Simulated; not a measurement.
Eu: single-point calculation

System: Eu (4 atoms in the cell).
Method: DFT, LDA, plane waves, PAW, spin-polarised.

The structure derives from a Materials Project entry. Figures and captions count atoms from 1; the log counts them from 0 in places.

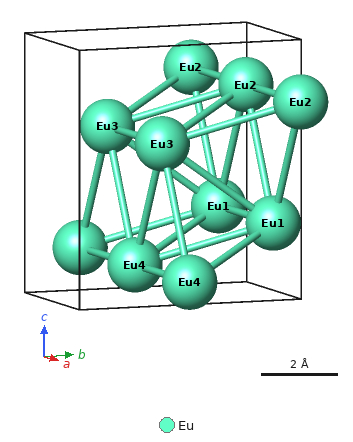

Figure 1. The structure as given in the input (ball-and-stick view of the cell of the calculation, repeated 2 × 1 × 1, seen slightly off an axis; atoms are numbered from 1 in the order of the input).

### The input
```yaml
crystal:
  lattice:
    - [3.99413302, 0.0, 0.0]
    - [0.0, 0.0, 6.34072505]
    - [0.0, -6.95941876, 0.0]
  atoms:
    - { symbol: Eu, position: [0.5, 0.75, 0.33686714], spin: 7.0 }
    - { symbol: Eu, position: [0.0, 0.75, 0.83686714], spin: 7.0 }
    - { symbol: Eu, position: [0.5, 0.25, 0.66313286], spin: 7.0 }
    - { symbol: Eu, position: [0.0, 0.25, 0.16313286], spin: -7.0 }
magnetization:
  spin_polarized: true
kpoints:
  mp_grid: { grid: [8, 5, 5] }
scf:
  occupations: { method: fermi_dirac, width: 0.08 }
hamiltonian:
  xc: lda
  pseudopotentials: { kind: paw }
output:
  forces: true
  stress: true
  eigenvalues: true
  populations: true
basis:
  ecutwfc: "350 eV"
```

Hardware: 2 threads of Arm Neoverse V2, 24 GiB of memory available, shared host.

Launched with:
```bash
dft run input.yaml --threads 2 --pin off --max-ram 6144MiB --backend cpu --events-out ev --progress --plain --runs-dir out
```

### The program's output
```
Warning: basis.ecutwfc = 350 eV is below the records' recommended 420 eV, and the density's cutoff is lower with it unless basis.ecutrho_ratio is high enough to keep the records' density cutoff: compare with a run at a higher cutoff
Eu: projections on atomic orbitals take those of the free atom [Kr 4d10] 4f7 5s2 5p6 5d0 6s2, of charge +0.00 (hamiltonian.pseudopotentials.projection_atoms); the dataset's partial waves leave at most 1.0e-3 of an orbital's norm unspanned inside its sphere
band count auto-derived: 59 (N_el = 68.0; filled up to band 34; 58 by the electrons, moments and atoms)
Engine: dft, aarch64-unknown-linux-gnu
Pseudopotentials: kind: paw
Pseudopotential: Eu, paw, valence charge 17, recommended cutoff 420 eV (normal), Eu.paw
Functional definition: SPW92
  exchange = slater_x
  correlation = pw_c
Crystal: 4 atoms, lattice volume = 176.252 Å³
Basis set: ecut = 350 eV, 2619 PW (Γ)
Bands: 59, of which v1, the nominal top of the filled ones, is band 34 counted from 1 (33 counted from 0)
Symmetry: 4 space group operations
Space group: Pmm2 (ITA 25), of the structure as read, at distance tolerance 5.6e-5 Å
Magnetic group: BNS 25.57 (UNI 155), of the structure as read, at distance tolerance 5.6e-5 Å
k-points: 45 of 200 (time reversal used)
Non-local potential: Eu, projectors of the file, l = 0: 3, l = 1: 2, l = 2: 2, l = 3: 3
PAW form: soft (Blöchl's): semilocal exchange-correlation on the pseudo side does not see the compensation charge
PAW frozen core: Eu, regenerated for the run's functional, and the local potential with it (the file was generated under x = pbe(κ = 0.804, μ = 0.2195149727645171), c = pbe(β = 0.06672455060314922))
PAW one-centre angular grid: Eu, 590 points (default); XC on 64 Gauss nodes
Initial density: superposition of atomic densities (chi_scale 0.1, normalization cell)
Starting moments: Σ|m| = 28 μB on 4 of 4 sites
Initial wavefunctions: pseudopotential atomic-orbital guess
Functional: x = slater, c = lda
iter 1 solved again at ethr=2.18e-3 eV; its pass at ethr=3.10e-3 eV (dr2=1.48e0 eV) is discarded
SCF iter   1: F=—  HF=-34258.983652 eV  |F-HF|=—  |Δ(HF+E_count)|=         —  Δρ=4.23e-2 (↑4.23e-2 ↓2.85e-2)  dr2=1.49e0  dr2_m=1.63e0  M=14.577 μB ∫|m|=28.036 μB  β_m=0.30  ethr=2.18e-3  ⟨swp⟩=1.0  Hψ=26083  notcnv=0
Mixer restart at iter 1: flushing history
preconditioner: auto → Kerker (q_TF=auto, 2.328 Å⁻¹)  [metal: Δε(μ)=0.003 eV  Ē_g=3.515 eV  σ=0.080 eV  W_gap=0.01  n_scr=38 (ndim 8)  ℏωp=16.8 eV  f_vac=0.000  D(μ)=19.65/eV (n_scr^D=272)]
spin=Collinear: Kerker preconditioning applied to the charge; magnetization (m = ρ↑ − ρ↓) channel mixes plain (no charge-response kernel on spin).
SCF iter   2: F=—  HF=-34259.810444 eV  |F-HF|=—  |Δ(HF+E_count)|=   8.27e-1  Δρ=2.58e-2 (↑2.58e-2 ↓1.81e-2)  dr2=4.62e-1  dr2_m=6.54e-1  M=14.603 μB ∫|m|=28.030 μB  β_m=0.46  ethr=2.18e-3  ⟨swp⟩=4.0  Hψ=11749  notcnv=0  defer=1
SCF iter   3: F=—  HF=-34261.004485 eV  |F-HF|=—  |Δ(HF+E_count)|=    1.19e0  Δρ=1.32e-2 (↑1.32e-2 ↓8.49e-3)  dr2=2.30e-1  dr2_m=1.36e-1  M=14.747 μB ∫|m|=28.238 μB  β_m=0.71  ethr=6.80e-4  ⟨swp⟩=4.0  Hψ=12406  notcnv=0  defer=661
SCF iter   4: F=—  HF=-34261.975887 eV  |F-HF|=—  |Δ(HF+E_count)|=   9.71e-1  Δρ=4.89e-3 (↑4.89e-3 ↓3.59e-3)  dr2=1.28e-1  dr2_m=7.64e-3  M=14.958 μB ∫|m|=28.635 μB  β_m=0.86  ethr=3.38e-4  ⟨swp⟩=5.1  Hψ=12856  notcnv=0  defer=760
SCF iter   5: F=—  HF=-34262.091788 eV  |F-HF|=—  |Δ(HF+E_count)|=   1.16e-1  Δρ=2.12e-3 (↑2.12e-3 ↓9.71e-4)  dr2=8.86e-3  dr2_m=1.69e-3  M=14.984 μB ∫|m|=28.813 μB  β_m=0.93  ethr=1.88e-4  ⟨swp⟩=4.6  Hψ=12783  notcnv=0  defer=903
SCF iter   6: F=—  HF=-34262.102032 eV  |F-HF|=—  |Δ(HF+E_count)|=   1.02e-2  Δρ=1.14e-3 (↑1.14e-3 ↓5.23e-4)  dr2=3.42e-3  dr2_m=5.70e-4  M=14.974 μB ∫|m|=28.773 μB  β_m=0.77  ethr=1.30e-5  ⟨swp⟩=3.1  Hψ=10343  notcnv=0  defer=912
SCF iter   7: F=—  HF=-34262.100770 eV  |F-HF|=—  |Δ(HF+E_count)|=   1.26e-3  Δρ=5.29e-4 (↑5.29e-4 ↓3.66e-4)  dr2=1.04e-3  dr2_m=1.53e-4  M=14.965 μB ∫|m|=28.765 μB  β_m=0.78  ethr=5.03e-6  ⟨swp⟩=2.4  Hψ=9070  notcnv=0  defer=918
SCF iter   8: F=—  HF=-34262.100595 eV  |F-HF|=—  |Δ(HF+E_count)|=   1.75e-4  Δρ=5.16e-5 (↑5.16e-5 ↓4.66e-5)  dr2=1.98e-5  dr2_m=7.12e-7  M=14.964 μB ∫|m|=28.765 μB  β_m=0.89  ethr=1.52e-6  ⟨swp⟩=2.1  Hψ=9354  notcnv=0  defer=918
SCF iter   9: F=—  HF=-34262.100599 eV  |F-HF|=—  |Δ(HF+E_count)|=   4.95e-6  Δρ=3.25e-5 (↑3.25e-5 ↓1.96e-5)  dr2=3.31e-6  dr2_m=4.55e-7  M=14.966 μB ∫|m|=28.765 μB  β_m=0.88  ethr=2.92e-8  ⟨swp⟩=2.1  Hψ=8440  notcnv=0  defer=918
SCF iter  10: F=—  HF=-34262.100600 eV  |F-HF|=—  |Δ(HF+E_count)|=   6.39e-7  Δρ=2.24e-5 (↑2.24e-5 ↓7.02e-6)  dr2=9.52e-7  dr2_m=2.09e-7  M=14.966 μB ∫|m|=28.765 μB  β_m=0.71  ethr=4.86e-9  ⟨swp⟩=2.0  Hψ=8394  notcnv=0  defer=918
SCF iter  11: F=—  HF=-34262.100600 eV  |F-HF|=—  |Δ(HF+E_count)|=   1.27e-7  Δρ=7.01e-6 (↑7.01e-6 ↓6.95e-6)  dr2=2.34e-7  dr2_m=3.47e-8  M=14.966 μB ∫|m|=28.766 μB  β_m=0.85  ethr=1.40e-9  ⟨swp⟩=2.1  Hψ=8289  notcnv=0  defer=918
SCF iter  12: F=—  HF=-34262.100600 eV  |F-HF|=—  |Δ(HF+E_count)|=   2.76e-7  Δρ=1.86e-6 (↑1.86e-6 ↓8.63e-7)  dr2=1.82e-8  dr2_m=1.16e-9  M=14.966 μB ∫|m|=28.765 μB  β_m=0.92  ethr=3.44e-10  ⟨swp⟩=2.1  Hψ=8501  notcnv=0  defer=918
SCF iter  13: F=—  HF=-34262.100600 eV  |F-HF|=—  |Δ(HF+E_count)|=   2.05e-9  Δρ=1.52e-6 (↑1.52e-6 ↓1.10e-6)  dr2=7.95e-9  dr2_m=1.22e-9  M=14.967 μB ∫|m|=28.766 μB  β_m=0.96  ethr=2.68e-11  ⟨swp⟩=2.0  Hψ=8525  notcnv=0  defer=918
SCF iter  14: F=-34262.100600 eV  HF=-34262.100600 eV  |F-HF|=2.77e-8  |Δ(HF+E_count)|=   5.30e-9  Δρ=2.84e-6 (↑2.84e-6 ↓2.16e-6)  dr2=2.67e-8  dr2_m=5.12e-9  M=14.966 μB ∫|m|=28.766 μB  ethr=1.17e-11  ⟨swp⟩=13.7  Hψ=30165  notcnv=0
SCF 1 converged in 14 iterations: F = -34262.100600 eV  dr2 = 2.67e-8
  greatest PAW one-centre occupation: 1.000 electrons in one spin orbital (limit 2), on the Eu atom at site 3 (counted from 0), in its partial waves of l = 0
```

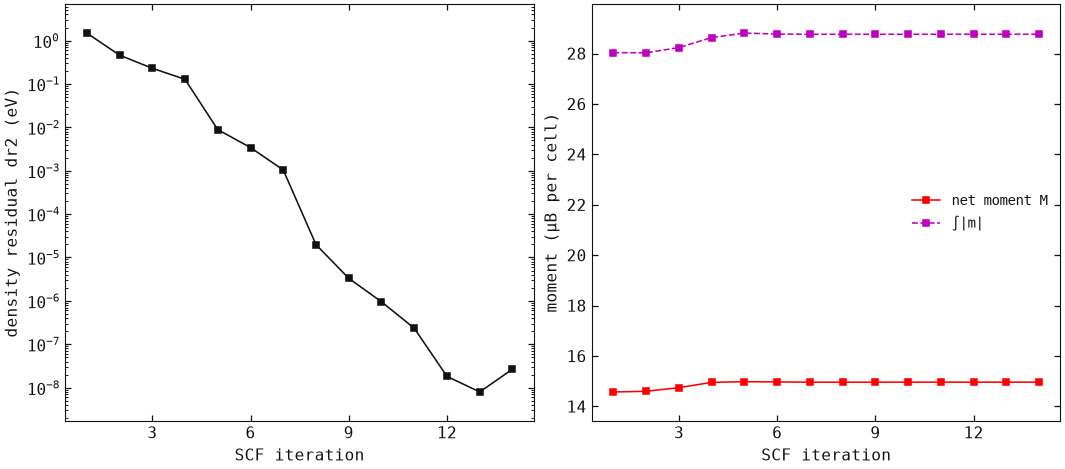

Figure 2. Convergence of the self-consistent field: density residual dr2 and magnetic moment against the SCF iteration. The residual comes down, with one marked jump up, by a factor of about 3, at step 14. The net moment goes from 14.6 to 15.0 μB per cell.

```
WARN: an SCF from ferromagnetic starting moments (7.00, 7.00, 7.00, 7.00 Bohr magnetons, atom by atom) was not made, by what the run has read of turns of its moments that order reads lower: the deck asks for what bars it, or types moments that do (magnetization.spin_polarized, in the input reference, names some of the keys), or the run goes by scf.lower_state_search: light, the default, which as a rule tries one only behind a close that has lost an order of both signs, or on which an open d or half-filled 4f shell of a PAW file has lost a moment that was set nearer to Hund's than to what is left; or, under a Hubbard U, one that names an f shell that the input leaves bare beside given moments, or a larger moment for a shell of low spin that is given one. standard, with a start from the atoms, tries one behind each close (in a relaxation, ahead of its steps or at their end). To set out from that order, type those moments (crystal.atoms[].spin; where shells were raised to Hund's moment, beside crystal.symmetry.detect: false) under scf.lower_state_search: light. The bands of the close that named these starting moments, or of the one ahead of a search that led to it (under cold or Methfessel-Paxton smearing those of the Gaussian ahead of it) read a cost of -79.86 meV for the turn to them, carried on from a small turn
SCF converged after 14 iterations
Magnetization: 14.9664 μB (41.4832 up, 26.5168 down)
Absolute magnetization: 28.7655 μB (∫|ρ↑−ρ↓|, with the PAW one-centre terms)
Spin contamination: 6.9850 ħ² per cell (⟨S²⟩ above its minimum at these occupations)
Per-site moments (μB) at R_I (Å): [(7.031207929268672, 1.6085867205782438), (7.0871268445203786, 1.6085867205782438), (7.054244049190087, 1.6085867205782438), (-6.861019474612517, 1.6085867205782438)]
Free energy (F): -34262.100600 eV
Harris-Foulkes:  -34262.100600 eV  (|F-HF|=2.77e-8)
Internal energy: -34261.903602 eV  (E = F + TS)
E sigma→0 (E₀):  -34262.002101 eV
Entropy (-TS):   -0.196998 eV (-49.250 meV/atom)
Fermi energy:    8.320803 eV
--- Per-component energies (eV) ---
  E_band       = -236.228605
  E_kinetic    = 1397.983445
  E_local      = -8815.525040  (includes V_loc(G=0)·N_el)
  E_nonlocal   = 1923.857999
  E_hartree    = 3485.153157
  E_xc         = -695.859804
  E_vxc        = -800.942455  (∫ρ·V_xc dr)
  E_paw        = -24757.310697  (= ΣΔE_a)
  E_vpaw       = -911.914785  (= ΣTr[D̂ρ^β])
  E_aug_tail   = -0.000006  (compensation charges beyond the density's cutoff)
  E_ewald      = -6804.742210
  E_core_change = 4.539554  (= ΣΔE_core)
  E_smearing   = -0.196998  (= −TS)
  E_closure    = 0.000000  (closes the sum)
  Σ components = -34262.100600   (vs F -34262.100600, Δ=0.00e0)
--- Forces (eV/Å), atoms counted from 1 ---
  atom   1  Eu     0.00000000    -0.02978289     0.00000000
  atom   2  Eu     0.00000000     0.06362096     0.00000000
  atom   3  Eu     0.00000000    -0.02646717     0.00000000
  atom   4  Eu     0.00000000    -0.00737062     0.00000000
  max |Σ_I F_I| component: 2.80e-7 eV/Å
--- Stress (GPa, compression-positive) ---
       -3.423354       0.000000       0.000000
        0.000000      -3.140363       0.000000
        0.000000       0.000000      -2.335212
  P = ⅓ Tr σ = -2.9663 GPa (-29.663 kbar)
--- Band table (eV; the first three rows and the last of 90) ---
  k-point 0 ↑: bands = ["-33.2069", "-33.1856", "-33.1821", "-30.2583", "-12.1519", "-12.1106", "-11.9689", "-11.9663", "-11.9269", "-11.8562", "-11.8445", "-11.8401", "-11.8263", "-9.7625", "-9.7538", "-9.6134", "4.2093", "6.7891", "6.9287", "7.5224", "7.7506", "7.7863", "7.7980", "7.8345", "7.8493", "7.8499", "7.8580", "7.8598", "7.8634", "7.8669", "7.8749", "7.8794", "7.8962", "7.9017", "7.9040", "7.9170", "7.9239", "7.9288", "7.9372", "7.9535", "7.9622", "8.0727", "8.4806", "9.2435", "9.7421", "9.9929", "10.0890", "10.1970", "10.2511", "10.5422", "10.8152", "10.9000", "11.1140", "11.2408", "12.2321", "12.2525", "12.3255", "12.3887", "12.3906"]
  k-point 1 ↑: bands = ["-33.2058", "-33.1877", "-33.1811", "-30.2583", "-12.1477", "-12.0869", "-11.9746", "-11.9667", "-11.9224", "-11.8650", "-11.8594", "-11.8405", "-11.8276", "-9.7625", "-9.7586", "-9.6136", "4.3905", "6.4671", "6.9692", "7.6471", "7.7630", "7.7872", "7.8011", "7.8362", "7.8390", "7.8396", "7.8519", "7.8564", "7.8665", "7.8706", "7.8718", "7.8883", "7.8959", "7.8997", "7.9145", "7.9171", "7.9173", "7.9301", "7.9427", "7.9583", "7.9971", "8.1423", "8.6047", "9.1056", "9.7601", "9.8144", "10.0683", "10.1017", "10.3745", "10.5424", "10.8537", "10.8953", "10.9586", "11.0767", "12.2332", "12.2564", "12.3186", "12.3461", "12.3947"]
  k-point 2 ↑: bands = ["-33.2033", "-33.1910", "-33.1804", "-30.2583", "-12.1402", "-12.0265", "-11.9879", "-11.9672", "-11.9231", "-11.9135", "-11.8666", "-11.8348", "-11.8293", "-9.7664", "-9.7625", "-9.6141", "4.8971", "5.6758", "7.3770", "7.6893", "7.7760", "7.7904", "7.8023", "7.8107", "7.8381", "7.8452", "7.8470", "7.8553", "7.8658", "7.8845", "7.8887", "7.8904", "7.8938", "7.8943", "7.9099", "7.9150", "7.9220", "7.9235", "7.9258", "7.9581", "8.0640", "8.3778", "8.7777", "8.8241", "9.2435", "9.8068", "10.0105", "10.1913", "10.2539", "10.5239", "10.7723", "10.8680", "11.1750", "11.2835", "11.7187", "11.8600", "12.2634", "12.3216", "12.3586"]
  k-point 44 ↓: bands = ["-33.1650", "-30.2255", "-30.2179", "-30.2147", "-12.0431", "-11.9444", "-11.9332", "-9.9408", "-9.8814", "-9.8626", "-9.7655", "-9.6508", "-9.6229", "-9.6181", "-9.6115", "-9.5915", "7.3535", "7.3737", "7.6246", "7.7033", "7.8875", "7.8958", "7.9200", "7.9253", "7.9326", "7.9597", "7.9827", "8.9327", "8.9923", "9.1769", "9.1804", "10.0410", "10.0658", "10.1899", "10.3539", "11.0560", "11.2596", "11.7766", "11.8493", "12.1048", "12.1060", "12.1845", "12.2480", "12.2496", "12.2643", "12.3536", "12.4161", "12.4413", "12.4457", "12.4483", "12.4532", "12.4651", "12.4828", "12.4871", "12.5022", "12.5123", "12.5288", "12.5656", "12.7549"]
--- Löwdin populations: 4 sites ---
  site symbol       q [e]    m [muB]
     0     Eu     16.9793     7.2590
     1     Eu     16.9816     7.3537
     2     Eu     16.9774     7.2940
     3     Eu     16.9721    -6.9647
  spilling = 0.001317 (of n_electrons = 68.000000)
```

### File populations.tsv
```
# site	symbol	l	j	q_up	q_dn
# orbitals = lowdin
# n_electrons = 68.000000
# spilling = 0.001317
# projection_atom_Eu: [Kr 4d10] 4f7 5s2 5p6 5d0 6s2
0	Eu	0_5S	-	0.968837	0.972517
0	Eu	0_6S	-	0.407530	0.373773
0	Eu	1_5P	-	2.982284	2.969832
0	Eu	2_5D	-	0.909309	0.539415
0	Eu	3_4F	-	6.851222	0.004603
1	Eu	0_5S	-	0.969100	0.972067
1	Eu	0_6S	-	0.408891	0.368867
1	Eu	1_5P	-	2.983201	2.968723
1	Eu	2_5D	-	0.956787	0.500164
1	Eu	3_4F	-	6.849700	0.004109
2	Eu	0_5S	-	0.968930	0.972322
2	Eu	0_6S	-	0.408443	0.369639
2	Eu	1_5P	-	2.982479	2.969761
2	Eu	2_5D	-	0.925476	0.525669
2	Eu	3_4F	-	6.850378	0.004329
3	Eu	0_5S	-	0.973658	0.967824
3	Eu	0_6S	-	0.371364	0.415889
3	Eu	1_5P	-	2.974035	2.978901
3	Eu	2_5D	-	0.677126	0.750057
3	Eu	3_4F	-	0.007511	6.855724
```

### Key numbers

| quantity | value |
| --- | --- |
| outcome | converged |
| space group (tolerance 0.01 Å) | Cmcm (63) |
| electrons treated | 68 |
| free energy | −34262.1006 eV |
| Fermi energy | 8.321 eV |
| net moment of the cell | 14.97 μB |
| integrated absolute moment | 28.77 μB |
| pressure | −2.97 GPa |
| largest force (length of the vector) | 0.064 eV/Å |
| wall time | 78 s (CPU time 2.5 min) |
| peak memory | 0.74 GiB |

### Notes

Settings chosen away from the usual ones: basis.ecutwfc = "350 eV". These settings are looser than, or depart from, a standard set-up, so the numbers are not reference values for this system. The electronic state found may not be the lowest one. Warnings of the run: the cutoff is below the recommended one; another magnetic order may lie lower.
